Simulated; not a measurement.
# The substitutional impurity Sc_Ca in CaO (Fm-3m) at charge −1, part 2 of 2

Wanted: the geometry of Sc_Ca at charge −1 in CaO (Fm-3m), and the states that it brings. We take a cell of 54 host atoms with 1 Ca taken out and 1 Sc put in.

Plane-wave PAW DFT, r2SCAN; relaxation and single points of a defect supercell at fixed charge in a uniform background.

So far: Set-up; Geometry, r2SCAN.

## 2. Geometry, r2SCAN (continued)

Level of this step: plane-wave PAW DFT, r2SCAN; relaxation of all atoms of a defect supercell at fixed charge in a uniform background; PAW set soft_1.

Relaxation path:

```csv
step,energy less that of the first step (eV),largest force component (eV/Å)
1,0.0000,0.7506
2,-0.0263,0.8049
3,-0.6574,0.1165
4,-0.6658,0.0788
5,-0.6689,0.0274
6,-0.6692,0.0298
7,-0.6676,0.0596
8,-0.6697,0.0042
```

Relaxation step 7 was tried and not accepted.

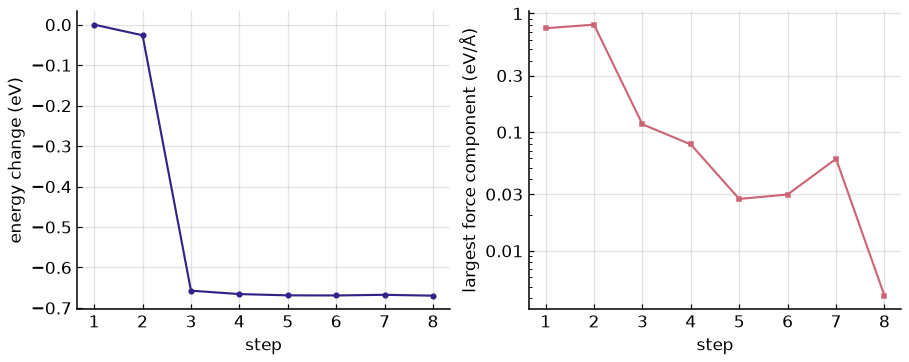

Energy and largest force along the relaxation.

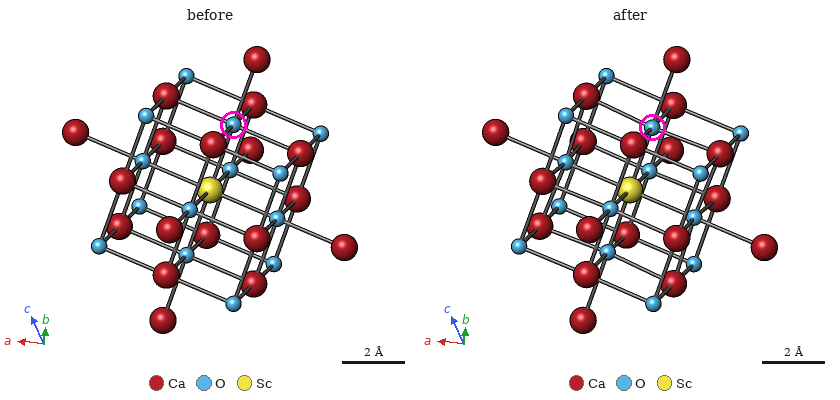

Before and after: the atoms that start within 5 Å of the centre. O34, which moves most, is ringed if it is among them.

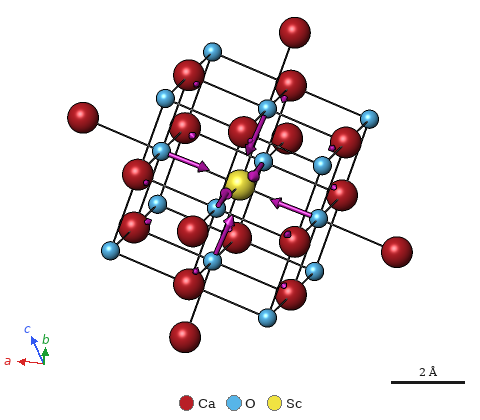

Displacements in the relaxation from the typed sites near the centre, exaggerated, the mean shift taken out; the longest in the cell stands for 0.11 Å.

The atoms that moved most (Å, from the sites as typed, ahead of the random displacement, the mean shift of all atoms taken out):

| atom | dx | dy | dz | length |
| --- | --- | --- | --- | --- |
| O34 | -0.108 | 0.006 | 0.006 | 0.109 |
| O44 | 0.107 | -0.006 | -0.006 | 0.108 |
| O32 | -0.006 | 0.107 | -0.007 | 0.107 |
| O46 | 0.006 | -0.106 | 0.006 | 0.106 |
| O50 | 0.006 | 0.007 | -0.105 | 0.106 |
| O28 | -0.006 | -0.006 | 0.105 | 0.106 |
| Ca37 | 0.000 | 0.014 | -0.014 | 0.020 |
| Ca35 | -0.014 | 0.000 | 0.013 | 0.019 |

The largest force component ends at 0.0042 eV/Å, within the tolerance of 0.02 eV/Å. The energy fell by 0.67 eV, counted from the randomly displaced start.

Neighbours of Sc51 at the end:

```
atom  distance (Å)
 O44         2.290
 O34         2.290
 O46         2.291
 O32         2.291
 O28         2.292
 O50         2.293
Ca47         3.371
Ca13         3.371
 Ca9         3.372
Ca35         3.372
Ca37         3.372
Ca21         3.373
Ca45         3.378
Ca15         3.378
Ca53         3.379
Ca33         3.379
```

## 3. Single point

Defect states can disperse in a cell of this size, so the energy is taken again at a 2×2×2 shifted mesh, on the relaxed structure. This run also reports how far each state near the gap is spread, and the spin density at the nuclei.

The sampling is now a 2×2×2 shifted mesh.

Contents of qm1_M2.point/input.yaml:

```yaml
crystal:
  checkpoint: "../qm1_M2.relax.run"
  host: checkpoint
total_charge: -1
basis:
  ecutwfc: 500
  xc_grid: 2
hamiltonian:
  xc: r2scan
  pseudopotentials: { kind: paw, paw: { folder: soft_1 } }
kpoints:
  mp_grid: { grid: [2, 2, 2], shift: [0.5, 0.5, 0.5] }
magnetization:
  spin_polarized: true
  initial_magnetization: 2
  spin_locking: { lock_magnetization: hard }
scf:
  occupations: { method: fermi_dirac, width: 0.01 }
  max_iter: 80
output:
  forces: true
  eigenvalues: true
  charged_corrections:
    epsilon: 3.85
    static_epsilon: 16.67
    defect_position: [0.666667, 0.666667, 0.333333]
  eigenstates: { localisation: true }
  populations: true
  efg: {}
  band_densities: [{ bands: [v1, v1] }, { bands: [c1, c1] }]
  write_density: true
  write_potential: true
  volumetric_format: npy
checkpoint:
  read: "../qm1_M2.relax.run"
  write: "../qm1_M2.point.run"
  compress: false
  write_wavefunctions: false
  write_every: 100000
```

Command:

```sh
$ dft run input.yaml --threads 4 --pin off --max-ram 15073MiB --backend cpu --events-out ev --progress --plain --runs-dir out
```

Numbers of over 12 decimals in the logs are rounded to 6 here.

What it wrote:

```text
[...]
crystal.checkpoint: the structure is that of <dir>, a `relax` run, at its step 8: its result, under r2scan at a charge of -1 e; 54 atoms read, 1 with a starting moment; crystal.structure_sha256 for this input is
[...]
Crystal: 54 atoms, lattice volume = 744.345 Å³
Basis set: ecut = 500 eV, 18883 PW (Γ), exchange–correlation on 150×150×150 points (8 copies of the dense FFT grid, shifted against one another)
Bands: 272, of which v1, the nominal top of the filled ones, is band 217 counted from 1 (216 counted from 0)
Symmetry: 1 space group operations
[...]
k-points: 4 of 8 (time reversal used)
[...]
Stability of the state it starts from, as read at its close in the collinear treatment: not read, because the mixer in use, unlike msr1, does not test its closes by its own steps (another_mixer); its run was given moments
Starting moments: Σ|m| = 2 μB on 1 of 54 sites; this step starts from the density that it was given
[...]
SCF iter  20: F=-64946.683260 eV  HF=-64946.683260 eV  |F-HF|=1.19e-9  |Δ(HF+E_count)|=   8.43e-9  Δρ=4.37e-7 (↑4.37e-7 ↓4.07e-7)  dr2=3.41e-9  dr2_τ=8.14e-11  dr2_m=7.42e-11  M=2.000 μB ∫|m|=2.174 μB  ethr=2.87e-12  ⟨swp⟩=6.6  Hψ=10037  notcnv=0
SCF 1 converged in 20 iterations: F = -64946.683260 eV  dr2 = 3.41e-9
[...]
at 2 of the mixer's solves, the last at iteration 6, it left a direction of its history that read negative out of its fit and stepped the other way along it
this state was not tested for a lower state beside it, because the mixer in use, unlike msr1, does not test its closes by its own steps (another_mixer; see scf.mixing.algorithm and scf.lower_state_search)
SCF converged after 20 iterations
Magnetization: 2.0000 μB (218.0000 up, 216.0000 down)
Absolute magnetization: 2.1764 μB (∫|ρ↑−ρ↓|, with the PAW one-centre terms)
[...]
Per-site moments (μB) at R_I (Å): [(0.022965, 0.986643), (-0.000750391, 0.987998), (0.015011, 0.987998), [... 51 left out ...]
Free energy (F): -64946.683260 eV
[...]
Internal energy: -64946.683149 eV  (E = F + TS)
E sigma→0 (E₀):  -64946.683205 eV
Entropy (-TS):   -0.000112 eV (-0.002 meV/atom)
Fermi energy:    12.023954 (↑ 12.225525, ↓ 9.565345) eV
[...]
--- Forces (eV/Å), atoms counted from 1 ---
  atom   1  Ca    -0.03304843    -0.01277704    -0.03886106
  atom   2  O      0.01681261    -0.01387896    -0.01418018
  [... 6 atoms left out ...]
  atom   9  Ca    -0.00619582     0.04966407     0.02381541
  [... 3 atoms left out ...]
  atom  13  Ca    -0.01001296     0.02430781     0.05325856
  [... 14 atoms left out ...]
  atom  28  O      0.01846418     0.07581021    -0.13508254
  [... 3 atoms left out ...]
  atom  32  O      0.01589167    -0.14194387     0.07711444
  [... 1 atom left out ...]
  atom  34  O     -0.10175863    -0.01705451    -0.01837552
  [... 9 atoms left out ...]
  atom  44  O      0.10616783     0.01474512     0.01824408
  [... 1 atom left out ...]
  atom  46  O     -0.01489402     0.13825333    -0.07633057
  atom  47  Ca    -0.00016477    -0.03159190     0.03254569
  [... 2 atoms left out ...]
  atom  50  O     -0.01742335    -0.07814596     0.13492597
  atom  51  Sc     0.00283702    -0.00384622     0.00160881
  [... 3 atoms left out ...]
  max |Σ_I F_I| component: 6.89e-2 eV/Å
--- PAW observables at the nuclei: V_zz in 10²¹ V/m², potentials from the cell's mean, atoms counted from 1 ---
  [... 16 lines on atoms farther from the defect left out ...]
  atom   9  Ca V_zz =    +0.697754   η = 0.2514   by run symmetry: allowed
            electrostatic potential = -2216.756756 V   contact ρ = 41613.778128 e/Å³   contact ρ_s (e/Å³): all electrons -0.048738, valence -0.010726
  [... 6 lines on atoms farther from the defect left out ...]
  atom  13  Ca V_zz =    +0.699821   η = 0.2415   by run symmetry: allowed
[...]
atom  28  O  V_zz =    +1.588300   η = 0.2783   by run symmetry: allowed
[...]
atom  32  O  V_zz =    +1.592625   η = 0.2805   by run symmetry: allowed
[...]
atom  34  O  V_zz =    +1.539303   η = 0.0729   by run symmetry: allowed
[...]
atom  44  O  V_zz =    +1.531067   η = 0.0741   by run symmetry: allowed
[...]
atom  46  O  V_zz =    +1.580248   η = 0.2845   by run symmetry: allowed
[...]
atom  47  Ca V_zz =    +0.643113   η = 0.4882   by run symmetry: allowed
[...]
atom  50  O  V_zz =    +1.592077   η = 0.2804   by run symmetry: allowed
[...]
atom  51  Sc V_zz =    +1.692964   η = 0.1359   by run symmetry: allowed
[...]
--- Charged-cell corrections in eV (Makov–Payne, q = -1.000 e, ε = 3.850 of the electrons, 16.670 with the ions) ---
[...]
E_corr1          = +0.595995  (monopole, q²α_M/2εL)
  F Makov-Payne    = n/a  (the rows are of the electrons' constant alone; dft place-levels tells what screens the charge)
[...]
--- Band table (eV; the first three rows and the last of 8) ---
[...]
[... further k-points left out ...]
--- Löwdin populations: 54 sites ---
  site symbol       q [e]    m [muB]
     0     Ca      8.3367     0.0015
     1      O      7.3676    -0.0023
  [... 6 atoms left out ...]
     8     Ca      8.3316     0.0026
  [... 3 atoms left out ...]
    12     Ca      8.3316     0.0026
  [... 14 atoms left out ...]
    27      O      7.2523    -0.0038
  [... 3 atoms left out ...]
    31      O      7.2521    -0.0037
  [... 1 atom left out ...]
    33      O      7.2513    -0.0075
  [... 9 atoms left out ...]
    43      O      7.2513    -0.0075
  [... 1 atom left out ...]
    45      O      7.2520    -0.0038
    46     Ca      8.3335     0.0042
  [... 2 atoms left out ...]
    49      O      7.2524    -0.0038
    50     Sc     10.1485     0.6374
  [... 3 atoms left out ...]
  spilling = 0.020538 (of n_electrons = 434.000000)
--- Band densities, each state counted as filled ---
  window                                       electrons  max residual (eV)  cut levels
  bands: [v1, v1]                    1.000000 + 1.000000             2.7e-4           0
  bands: [c1, c1]                    1.000000 + 1.000000             3.4e-4           0
```

Elapsed: 4.5 min, on 4 threads of Intel Xeon Platinum 8259CL at 2.50GHz (Skylake/Cascade Lake), shared host; peak memory 5.5 GiB; 17 min of CPU time.

Under r2SCAN at a 2×2×2 shifted mesh the largest force component on this structure is 0.14 eV/Å, so it isn't at rest in these settings.

From eigenstates.tsv, first k-point; energies on the run's zero. The participation number counts the atoms that a state is spread over, of 54; bands count from 0.

```
spin  band  energy (eV)  occupation  participation  largest share on  share
down   210        7.013        1.00           23.5                O8   0.07
down   211        7.028        1.00           20.4               O26   0.09
down   212        7.032        1.00           18.3               O26   0.11
down   213        7.162        1.00           27.4               O26   0.06
down   214        7.308        1.00           28.1               O26   0.05
down   215        7.309        1.00           27.3               O26   0.05
down   216       12.039        0.00           37.2              Sc51   0.09
down   217       12.064        0.00           39.4              Sc51   0.08
down   218       12.098        0.00           40.5              Sc51   0.07
down   219       12.546        0.00           41.8              Sc51   0.06
down   220       12.554        0.00           41.0              Sc51   0.06
  up   213        7.159        1.00           27.4               O26   0.06
  up   214        7.308        1.00           28.2               O26   0.05
  up   215        7.310        1.00           27.4               O26   0.05
  up   216       11.826        1.00           14.6              Sc51   0.23
  up   217       11.898        1.00           23.7              Sc51   0.16
  up   218       11.943        1.00           22.8              Sc51   0.17
  up   219       12.399        0.00           30.0              Sc51   0.11
  up   220       12.449        0.00           35.5              Sc51   0.09
  up   221       12.453        0.00           37.7              Sc51   0.08
  up   222       12.898        0.00           23.1              Sc51   0.15
  up   223       12.947        0.00           25.6              Sc51   0.14
```

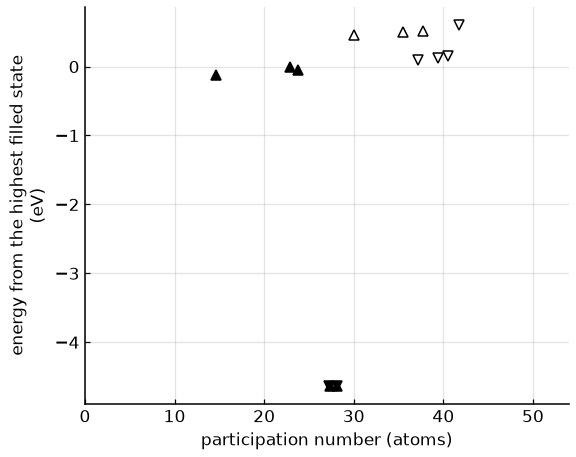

States next to the filling edge at the first k-point: energy against spread. Filled marks are occupied, open marks empty; triangles up and down are the spins.

Under r2SCAN at the first k-point of a 2×2×2 shifted mesh, the highest filled state is spin up, spread over 23 of 54 atoms, and the lowest empty one, 0.10 eV above it, is spin down, spread over 37 of 54 atoms.

Löwdin populations of the atoms near the centre, and their excess over far atoms of the same element, which can also hold differences between inequivalent host sites (the log counts sites from 0):

```csv
atom,distance from the centre (Å),electrons,excess
Sc51,0.01,10.149,-
O46,2.29,7.252,-0.116
O44,2.29,7.251,-0.116
O28,2.29,7.252,-0.115
O50,2.29,7.252,-0.115
O34,2.29,7.251,-0.116
O32,2.30,7.252,-0.115
Ca9,3.37,8.332,-0.005
```

The largest moments in the atoms' spheres: Sc51 0.35, Ca15 0.03, Ca33 0.03, Ca47 0.02, Ca37 0.02, Ca13 0.02 μB.

Contact couplings A = (2/3) μ0 ge μB gN μN ρs / (2S h), for each element's most abundant magnetic isotope:

| atom | isotope | distance from the centre (Å) | contact spin density (e/Å³) | A (MHz) |
| --- | --- | --- | --- | --- |
| Sc51 | 45Sc | 0.01 | -0.520 | -41.9 |
| O44 | 17O | 2.29 | -0.0363 | 1.6 |
| O34 | 17O | 2.29 | -0.0362 | 1.6 |
| O28 | 17O | 2.29 | -0.0315 | 1.4 |
| O46 | 17O | 2.29 | -0.0314 | 1.4 |
| O50 | 17O | 2.29 | -0.0314 | 1.4 |
| O32 | 17O | 2.30 | -0.0313 | 1.4 |
| Ca29 | 43Ca | 4.79 | -0.0566 | 1.3 |
| Ca1 | 43Ca | 4.79 | -0.0565 | 1.3 |
| Ca11 | 43Ca | 4.79 | -0.0566 | 1.3 |

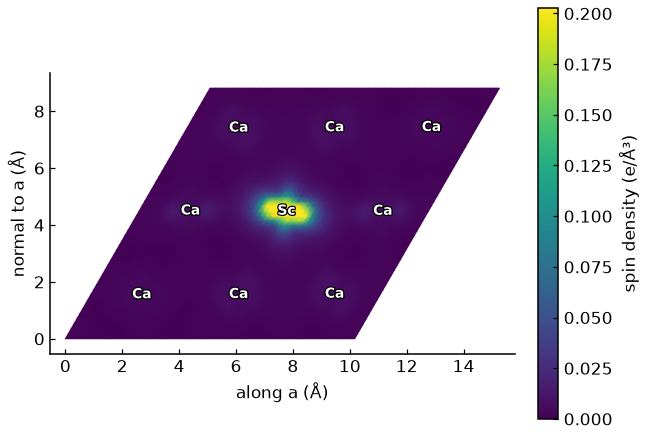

Spin density in the ac plane at fractional y = 0.667, through the centre, with atoms of Ca and Sc within 0.45 Å of it.

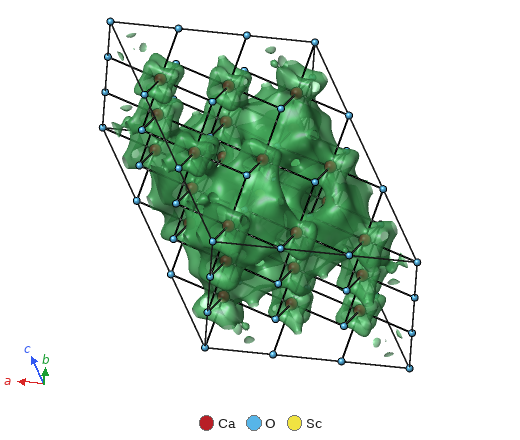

Surface of spin density = 0.0026 e/Å³, which holds about 70 % of the integral of its size. Bonds to atoms that aren't drawn are left out.

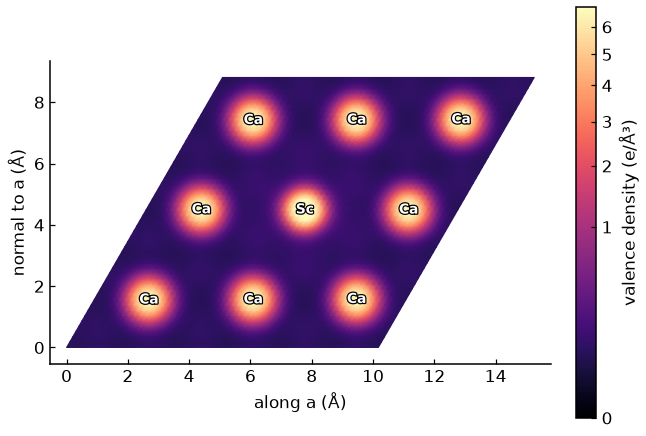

Valence density in the ac plane at fractional y = 0.667, through the centre, with atoms of Ca and Sc within 0.45 Å of it. It is the smooth field of the valence electrons, not physical close to the nuclei. The colour scale is stretched toward low values.

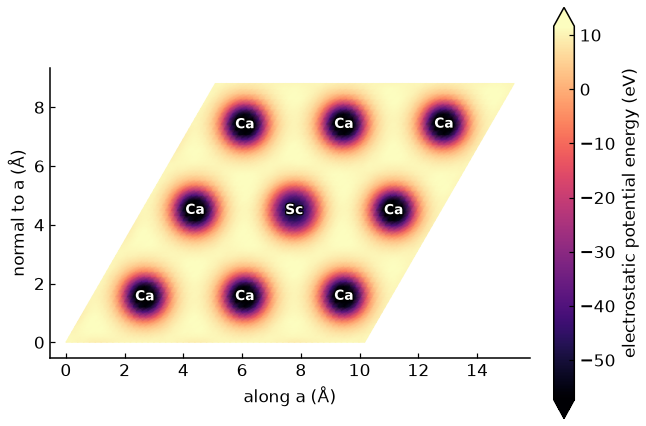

Electrostatic potential energy in the ac plane at fractional y = 0.667, through the centre, with atoms of Ca and Sc within 0.45 Å of it. With pseudopotentials it is smooth inside the atoms' cores, unlike the true potential.

From the caveats of place-levels on the r2SCAN run of this state at a 2×2×2 shifted mesh, each cut to its opening words:

- charge −1 (2 μB): it parts from the run at its places by a charge that spreads by about 2.5 Å along one vector (1.4 Å or more is wide), by its potential at epsilon 3.85, taken [...]
- charge −1 (2 μB): its alignment with the host at atomic sites is doubtful: the cell is too small to show whether the defect's potential has decayed: take a larger one
- charge −1 (2 μB): its moments are held at its close (magnetization.spin_locking), by a field of 0.169 eV a Bohr magneton, and its energy and levels are of the state that this [...]
- charge −1 (2 μB): flagged: stability check not made

## 4. Outcome

| Quantity | Value |
| --- | --- |
| charge | −1 |
| total moment | 2.00 μB, locked in the input |
| energy over the lowest state of this charge, uncorrected | 0.22 eV |
| energy gained in the first finished relaxation of this state as set up | 0.67 eV, from the randomly displaced start |
| largest displacement from the ideal sites | 0.11 Å |
| neighbours of Sc51 | O 2.29, O 2.29, O 2.29, O 2.29, O 2.29, O 2.29 Å |
| move of Sc51 off its site | 0.00 Å |
| highest filled state at the first k-point | spin up, spread over 23 of 54 atoms |
| lowest empty state at the first k-point | 0.10 eV above it, spin down, spread over 37 of 54 atoms |

What this shows: At charge −1 the cell relaxes by 0.67 eV from its start (a figure that depends in part on that start) in its first finished relaxation; after the last one (r2SCAN) atoms stand up to 0.11 Å from the ideal sites; at the first k-point the highest filled state is spread over 23 of 54 atoms and the lowest empty one lies 0.10 eV above it. place-levels (r2SCAN) holds charge −1 at 0 μB (lowest) and 2 μB (0.24 eV over the lowest), and puts (0/−1) at 4.23 eV (with band filling) (no change of the lowest state) above the valence top, with a gap of 4.20 eV. Another run of this charge, with another spin or start, lies 0.22 eV lower under r2SCAN at a 2×2×2 shifted mesh, so this is not the ground state. The energy fell by 0.670 eV from the randomly displaced start; against the sites as typed, O34 ends farthest off, by 0.11 Å, once the mean shift is taken out. Limits: r2SCAN makes the gap too small and tends to spread out bound carriers; force components of up to 0.14 eV/Å remain in a run at the final settings.

[Logs are printed without paths, hosts, clocks, repeated set-up lines and the standing remarks that a program may print on its own settings, such as how far it seeks lower states.]

[Hosts, paths, dates, database ids (printed as entryN), source tags and the programs' standing remarks are cut or masked in the printed files.]

[A defect's name tells the site on which it was built; relaxed atoms can leave that site.]

[For some hosts the program warned that the k-mesh of the response run may be too coarse for force constants and the static dielectric constant; such warnings are not shown here.]
